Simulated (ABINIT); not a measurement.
# NaTiO2: optical-spectrum calculation (part 1 of 2)

System: NaTiO2 (R-3m, 4 atoms in the cell).
Method: Kohn-Sham DFT of a periodic cell, PBE, SPMS NC PBE v1.0, no spin polarisation (ABINIT 10.8.3).

The structure derives from a Materials Project entry.

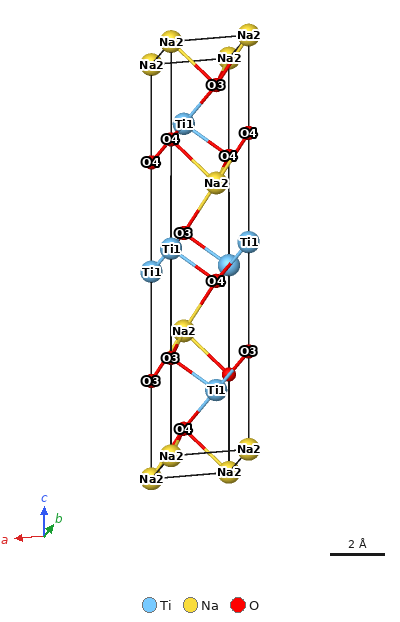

Figure 1. The structure (ball-and-stick view of the cell 3 times as large as that of the calculation, set on its symmetry axes, seen at an oblique angle; atoms are numbered from 1 in the order of the input).

Input
```
ndtset 3

pp_dirpath "./"
pseudos "22_Ti_12_2.0_2.8_pbe_n_v1.0.psp8, 11_Na_9_1.8_2.2_pbe_v1.0.psp8, 08_O_6_1.2_1.4_pbe_n_v1.0.psp8"

acell 5.6723994862 5.6723994862 5.6723994861 Angstrom
rprim
     0.2656003784     0.1533444500     0.9518098122
    -0.2656003784     0.1533444500     0.9518098122
     0.0000000000    -0.3066888999     0.9518098122
ntypat 3
znucl 22 11 8
natom 4
typat 1 2 3 3
xred
            1/2            1/2            1/2
            0.0            0.0            0.0
   0.2361963900   0.2361963900   0.2361963900
   0.7638036100   0.7638036100   0.7638036100

ecut 35.0

ngkpt 12 12 12
nshiftk 1
shiftk 0.0 0.0 0.0
istwfk *1

ixc 11

occopt 3
tsmear 0.00183747

nstep 80

iomode 3
prteig 0
prtebands 0

nband1 21
tolvrs1 1.0e-12
prtden1 1
prtwf1 0
kptopt1 1

iscf2 -3
getden2 1
nband2 26
nbdbuf2 4
tolwfr2 1.0e-12
nstep2 120
prtden2 0
kptopt2 1

optdriver3 8
wfk_task3 "wfk_optics_fullbz"
getwfk3 2
nband3 22
kptopt3 1
prtevk3 1
inclvkb3 2
```

File optic.abi
```
&FILES
 ddkfile_1 = 'runo_DS3_1_EVK.nc',
 ddkfile_2 = 'runo_DS3_2_EVK.nc',
 ddkfile_3 = 'runo_DS3_3_EVK.nc',
 wfkfile = 'runo_DS3_WFK.nc'
/
&PARAMETERS
 broadening = 0.007350,
 domega = 0.002,
 maxomega = 0.8,
 scissor = 0.000000,
 tolerance = 0.002
/
&COMPUTATIONS
 num_lin_comp = 2,
 lin_comp = 11,33,
 num_nonlin_comp = 0
/
```

Launched with:
```bash
mpirun --bind-to none -np 4 abinit run.abi > log 2>&1
optic optic.abi > optic.log 2>&1
```

The program's output
```
.Version 10.8.3 of ABINIT
 DATASET    1 : space group R-3 m (#166); Bravais hR (rhombohedral)
================================================================================
 Values of the parameters that define the memory need for DATASET  1.
     intxc =       0    ionmov =       0      iscf =       7    lmnmax =       6
     lnmax =       6     mgfft =      60  mpssoang =       3    mqgrid =    3001
     natom =       4  nloc_mem =       1    nspden =       1   nspinor =       1
    nsppol =       1      nsym =      12    n1xccc =    2501    ntypat =       3
    occopt =       3   xclevel =       2
       mpw =        2864          nfft =      216000          nkpt =         189
================================================================================
================================================================================

 DATASET    2 : space group R-3 m (#166); Bravais hR (rhombohedral)
================================================================================
 Values of the parameters that define the memory need for DATASET  2.
     intxc =       0    ionmov =       0      iscf =      -3    lmnmax =       6
     lnmax =       6     mgfft =      60  mpssoang =       3    mqgrid =    3001
     natom =       4  nloc_mem =       1    nspden =       1   nspinor =       1
    nsppol =       1      nsym =      12    n1xccc =    2501    ntypat =       3
    occopt =       3   xclevel =       2
       mpw =        2864          nfft =      216000          nkpt =         189
================================================================================
================================================================================

 DATASET    3 : space group R-3 m (#166); Bravais hR (rhombohedral)
================================================================================
 Values of the parameters that define the memory need for DATASET  3.
     intxc =       0    ionmov =       0      iscf =       7    lmnmax =       6
     lnmax =       6     mgfft =      60  mpssoang =       3    mqgrid =    3001
     natom =       4  nloc_mem =       1    nspden =       1   nspinor =       1
    nsppol =       1      nsym =      12    n1xccc =    2501    ntypat =       3
    occopt =       3   xclevel =       2
       mpw =        2864          nfft =      216000          nkpt =         189
================================================================================
================================================================================

--------------------------------------------------------------------------------
------------- Echo of variables that govern the present computation ------------
--------------------------------------------------------------------------------
 -outvars: echo values of preprocessed input variables --------
            acell      1.0719281506E+01  1.0719281506E+01  1.0719281505E+01 Bohr
              amu      4.78800000E+01  2.29897680E+01  1.59994000E+01
             ecut      3.50000000E+01 Hartree
           getden1          0
           getden2          1
           getden3          0
           getwfk1          0
           getwfk2          0
           getwfk3          2
             iscf1          7
             iscf2         -3
             iscf3          7
                       outvar_i_n : Printing only first  50 k-points.
              ixc          11
           jdtset        1    2    3
                       outvar_i_n : Printing only first  50 k-points.
         kptrlatt       12    0    0      0   12    0      0    0   12
          kptrlen      6.83290854E+01
            natom           4
            nband1         21
            nband2         26
            nband3         22
           nbdbuf1          0
           nbdbuf2          4
           nbdbuf3          0
           ndtset           3
            ngfft          60      60      60
             nkpt         189
            nstep1         80
            nstep2        120
            nstep3         80
             nsym          12
           ntypat           3
                       prtocc : prtvol=0, do not print more k-points.
                       prtocc : prtvol=0, do not print more k-points.
                       prtocc : prtvol=0, do not print more k-points.
           occopt           3
        optdriver1          0
        optdriver2          0
        optdriver3          8
           prtden1          1
           prtden2          0
           prtden3          1
        prtebands           0
           prteig           0
           prtevk1          0
           prtevk2          0
           prtevk3          1
            prtwf1          0
            prtwf2          1
            prtwf3          1
            rprim      2.6560037840E-01  1.5334445000E-01  9.5180981220E-01
                      -2.6560037840E-01  1.5334445000E-01  9.5180981220E-01
                       0.0000000000E+00 -3.0668889990E-01  9.5180981220E-01
          spgroup         166
           tolvrs1     1.00000000E-12
           tolvrs2     0.00000000E+00
           tolvrs3     0.00000000E+00
           tolwfr1     0.00000000E+00
           tolwfr2     1.00000000E-12
           tolwfr3     0.00000000E+00
           tsmear      1.83747000E-03 Hartree
            typat      1  2  3  3
         wfk_task1          0
         wfk_task2          0
         wfk_task3          7
                       outvars : Printing only first  50 k-points.
           xangst      0.0000000000E+00  2.9895417031E-10  8.0985682345E+00
                       0.0000000000E+00  0.0000000000E+00  0.0000000000E+00
                       2.2687716723E-17  1.4122379452E-10  3.8257051623E+00
                       5.2996915016E-17  4.5668470784E-10  1.2371431307E+01
            xcart      0.0000000000E+00  5.6494150608E-10  1.5304075975E+01
                       0.0000000000E+00  0.0000000000E+00  0.0000000000E+00
                       4.2873571029E-17  2.6687429410E-10  7.2295349952E+00
                       1.0014965490E-16  8.6300902371E-10  2.3378616955E+01
             xred      5.0000000000E-01  5.0000000000E-01  5.0000000000E-01
                       0.0000000000E+00  0.0000000000E+00  0.0000000000E+00
                       2.3619639000E-01  2.3619639000E-01  2.3619639000E-01
                       7.6380361000E-01  7.6380361000E-01  7.6380361000E-01
            znucl       22.00000   11.00000    8.00000

================================================================================

 chkinp: Checking input parameters for consistency, jdtset=   1.

 chkinp: Checking input parameters for consistency, jdtset=   2.

 chkinp: Checking input parameters for consistency, jdtset=   3.

================================================================================
== DATASET  1 ==================================================================

--- !DatasetInfo
iteration_state: {dtset: 1, }
dimensions: {natom: 4, nkpt: 189, mband: 21, nsppol: 1, nspinor: 1, nspden: 1, mpw: 2864, }
cutoff_energies: {ecut:  35.0, pawecutdg:  -1.0, }
electrons: {nelect:   3.30000000E+01, charge:   0.00000000E+00, occopt:   3.00000000E+00, tsmear:   1.83747000E-03, }
meta: {optdriver: 0, ionmov: 0, optcell: 0, iscf: 7, paral_kgb: 0, }
...

 Exchange-correlation functional for the present dataset will be:
  GGA: Perdew-Burke-Ernzerhof functional - ixc=11
  J.P.Perdew, K.Burke, M.Ernzerhof, PRL 77, 3865 (1996)

 Real(R)+Recip(G) space primitive vectors, cartesian coordinates (Bohr,Bohr^-1):
 R(1)=  2.8470452  1.6437423 10.2027173  G(1)=  0.1756207  0.1013946  0.0326710
 R(2)= -2.8470452  1.6437423 10.2027173  G(2)= -0.1756207  0.1013946  0.0326710
 R(3)=  0.0000000 -3.2874847 10.2027173  G(3)=  0.0000000 -0.2027893  0.0326710
 Unit cell volume ucvol=  2.8648059E+02 bohr^3
 Angles (23,13,12)=  3.08052608E+01  3.08052608E+01  3.08052608E+01 degrees

 getcut: wavevector=  0.0000  0.0000  0.0000  ngfft=  60  60  60
         ecut(hartree)=     35.000   => boxcut(ratio)=   2.10211

--- Pseudopotential description ------------------------------------------------
- pspini: atom type   1  psp file is ./22_Ti_12_2.0_2.8_pbe_n_v1.0.psp8
  22.00000  12.00000    220318                znucl, zion, pspdat
    8   11    2    4       600   0.00000      pspcod,pspxc,lmax,lloc,mmax,r2well
    5.99000000000000    2.50000000000000    0.00000000000000   rchrg,fchrg,qchrg
     nproj     2     2     2
     extension_switch     1

- pspini: atom type   2  psp file is ./11_Na_9_1.8_2.2_pbe_v1.0.psp8
  11.00000   9.00000    220318                znucl, zion, pspdat
    8   11    1    4       400   0.00000      pspcod,pspxc,lmax,lloc,mmax,r2well
    3.99000000000000    0.00000000000000    0.00000000000000   rchrg,fchrg,qchrg
     nproj     2     2
     extension_switch     1

- pspini: atom type   3  psp file is ./08_O_6_1.2_1.4_pbe_n_v1.0.psp8
   8.00000   6.00000    211017                znucl, zion, pspdat
    8   11    2    4       600   0.00000      pspcod,pspxc,lmax,lloc,mmax,r2well
    5.99000000000000    4.00000000000000    0.00000000000000   rchrg,fchrg,qchrg
     nproj     2     2     1
     extension_switch     1

   1.60639202E+03                                ecore*ucvol(ha*bohr**3)
--------------------------------------------------------------------------------

================================================================================

--- !BeginCycle
iteration_state: {dtset: 1, }
solver: {iscf: 7, nstep: 80, nline: 4, wfoptalg: 0, }
tolerances: {tolvrs: 1.00E-12, }
...

     iter   Etot(hartree)      deltaE(h)  residm     vres2
 ETOT  1  -133.31792369076    -1.333E+02 1.261E-01 4.196E+03
 ETOT  2  -130.28231112580     3.036E+00 1.162E-01 5.505E+04
 ETOT  3  -133.67017094901    -3.388E+00 2.855E-02 9.186E+02
 ETOT  4  -133.69056272670    -2.039E-02 2.636E-02 3.949E+02
 ETOT  5  -133.70433158870    -1.377E-02 1.295E-02 7.548E+01
 ETOT  6  -133.70666129577    -2.330E-03 5.284E-03 2.708E+01
 ETOT  7  -133.70770540613    -1.044E-03 3.126E-03 1.614E+00
 ETOT  8  -133.70775713618    -5.173E-05 6.460E-03 1.617E-01
 ETOT  9  -133.70776372805    -6.592E-06 2.293E-03 2.610E-03
 ETOT 10  -133.70776385113    -1.231E-07 2.831E-03 1.874E-04
 ETOT 11  -133.70776385926    -8.129E-09 8.748E-04 8.519E-07
 ETOT 12  -133.70776385931    -5.011E-11 8.641E-04 1.262E-08
 ETOT 13  -133.70776385931    -3.809E-12 1.990E-03 9.757E-10
 ETOT 14  -133.70776385931    -4.832E-13 1.234E-03 3.862E-12
 ETOT 15  -133.70776385931     3.126E-13 2.003E-03 4.479E-13

 At SCF step   15       vres2   =  4.48E-13 < tolvrs=  1.00E-12 =>converged.

 Cartesian components of stress tensor (hartree/bohr^3)
  sigma(1 1)=  3.91239942E-05  sigma(3 2)= -1.43129627E-12
  sigma(2 2)=  3.91239946E-05  sigma(3 1)=  0.00000000E+00
  sigma(3 3)= -1.81018857E-04  sigma(2 1)=  0.00000000E+00

--- !ResultsGS
iteration_state: {dtset: 1, }
comment   : Summary of ground state results
lattice_vectors:
- [  2.8470452,   1.6437423,  10.2027173, ]
- [ -2.8470452,   1.6437423,  10.2027173, ]
- [  0.0000000,  -3.2874847,  10.2027173, ]
lattice_lengths: [  10.71928,   10.71928,   10.71928, ]
lattice_angles: [ 30.805,  30.805,  30.805, ] # degrees, (23, 13, 12)
lattice_volume:   2.8648059E+02
convergence: {deltae:  3.126E-13, res2:  4.479E-13, residm:  2.003E-03, diffor: null, }
etotal    :  -1.33707764E+02
entropy   :   0.00000000E+00
fermie    :   2.77328475E-01
cartesian_stress_tensor: # hartree/bohr^3
- [  3.91239942E-05,   0.00000000E+00,   0.00000000E+00, ]
- [  0.00000000E+00,   3.91239946E-05,  -1.43129627E-12, ]
- [  0.00000000E+00,  -1.43129627E-12,  -1.81018857E-04, ]
pressure_GPa:   1.0079E+00
xred      :
- [  5.0000E-01,   5.0000E-01,   5.0000E-01, Ti]
- [  0.0000E+00,   0.0000E+00,   0.0000E+00, Na]
- [  2.3620E-01,   2.3620E-01,   2.3620E-01,  O]
- [  7.6380E-01,   7.6380E-01,   7.6380E-01,  O]
cartesian_forces: # hartree/bohr
- [ -0.00000000E+00,   2.16840434E-19,  -0.00000000E+00, ]
- [ -0.00000000E+00,   2.16840434E-19,  -0.00000000E+00, ]
- [ -4.58500645E-19,  -8.72013863E-14,   2.39073921E-03, ]
- [  4.58500645E-19,   8.72009527E-14,  -2.39073921E-03, ]
force_length_stats: {min:   2.16840434E-19, max:   2.39073921E-03, mean:   1.19536961E-03, }
...

 Integrated electronic density in atomic spheres:
```

Time and hardware: the ABINIT run behind this (4 atoms in its input) took 8 min (wall time) on 4 MPI ranks of Arm Neoverse V2. The host was shared with other jobs, which can slow a run.
